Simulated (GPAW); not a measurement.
Consider Ca2NF (R-3m).

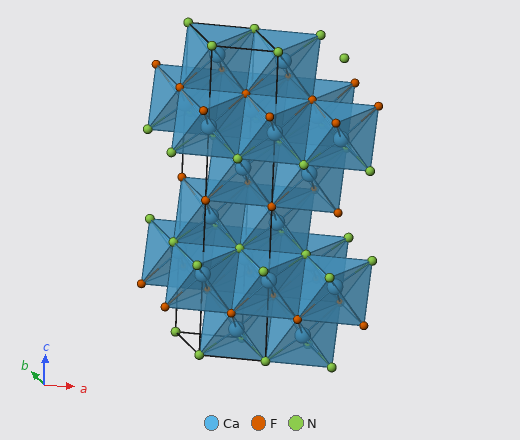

The structure (calcium blue, fluorine orange, nitrogen green). Bonds to atoms that aren't drawn are left out. 2×1×1 conventional cells are drawn. Some periodic images of atoms are drawn too.

```xyz
4
Lattice="1.7717 1.0229 5.8215 -1.7717 1.0229 5.8215 0.0000 -2.0458 5.8215" Properties=species:S:1:pos:R:3 pbc="T T T"
Ca    0.0000    0.0000   12.8993
Ca    0.0000    0.0000    4.5653
F     0.0000    0.0000    8.7323
N     0.0000    0.0000    0.0000
```

Absorber: atom 4, with 6 Ca at 2.40 Å (octahedral, site symmetry -3m). Method: GPAW, LDA, full core hole (charged cell), 16-atom cell with 7.1 Å between holes, 4×4×4 k points, dipole transitions, Gaussian full width 0.9 eV up to 4 eV, rising linearly to 3.5 eV at 25 eV.

Q: Where do the maxima of the N K edge fall?

Main maxima up to 24 eV above the zero (height): 3.8 eV (2.40), 5.6 eV (2.49), 9.7 eV (1.18), 12.8 eV (0.90) and 22.3 eV (1.36). A K edge sees empty p states on the absorber. The total-energy difference plus the lowest empty eigenvalue puts the zero at 399.88 eV. One term is added: -7.76 eV, since the hole is spin-paired here and a spin-polarised one costs that much less in the free atom (computed apart). The photon energy is then 392.12 eV. The functional and the charged cell's background leave an error in such absolute values: in the free atom LDA prices this hole 3.5 eV below PBE (computed apart), and PBE is itself good to a few eV.

The N K spectrum (energy from the lowest empty level; intensity scaled to a mean of 1 over the first 20 eV; polarised curves are means over the symmetry-equivalent atoms):

```csv
E (eV),isotropic,ε ⊥ c,ε ∥ c
-2.0,0.00,0.00,0.00
-0.5,0.00,0.00,0.00
1.0,0.28,0.26,0.30
2.5,1.63,1.18,2.54
4.0,2.32,2.62,1.73
5.5,2.48,2.67,2.10
7.0,0.82,0.74,0.98
8.5,0.82,0.70,1.05
10.0,1.14,1.29,0.86
11.5,0.79,1.00,0.37
13.0,0.90,0.97,0.75
14.5,0.61,0.50,0.82
16.0,0.49,0.40,0.66
17.5,0.46,0.44,0.51
19.0,0.67,0.67,0.68
20.5,1.07,0.94,1.33
22.0,1.35,1.19,1.67
23.5,1.22,1.29,1.08
25.0,0.80,0.92,0.56
26.5,0.54,0.60,0.44
28.0,0.63,0.65,0.60
```

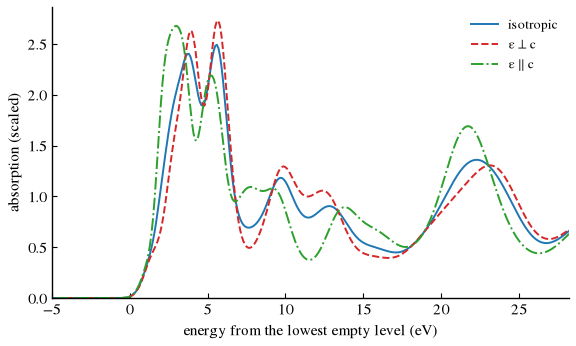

The N K edge.

The mesh is coarse (0.27 Å⁻¹ between points), so small maxima may be mesh ripples. Lifetime broadening is put in by hand, and intensities beyond about 20 eV depend on it and on the partial waves. The structure is a computed Materials Project entry and may be a hypothetical form.

What the underlying runs cost (GPAW, LDA, Ca2NF, cutoff 500 eV), all on 4 MPI ranks of Arm Neoverse V2, shared host:

| run | atoms | k-mesh | spectrum's k-mesh | empty bands | core hole | wall time |
| --- | --- | --- | --- | --- | --- | --- |
| SCF | 4 | 8×8×8 | – | – | – | 35 s |
| core-level spectrum | 16 | 3×3×3 | 4×4×4 | 153 | FCH | 4.8 min |

[Banner, clock and machine lines of the logs are left out without a mark of their own.]

[Logs are printed without paths, hosts, clocks, repeated set-up lines and the standing remarks that a program may print on its own settings, such as how far it seeks lower states.]

[Hosts, paths, dates, database ids (printed as entryN), source tags and the programs' standing remarks are cut or masked in the printed files.]

[Lists of maxima count a maximum above −3 eV only where it reaches 4 % of the highest in the window and stands out from its surroundings by 2 % of it (1.5 % where it reaches 55 %); shoulders and weaker maxima are passed over, and of the rest the first, up to two pre-edge ones and the few strongest are named.]
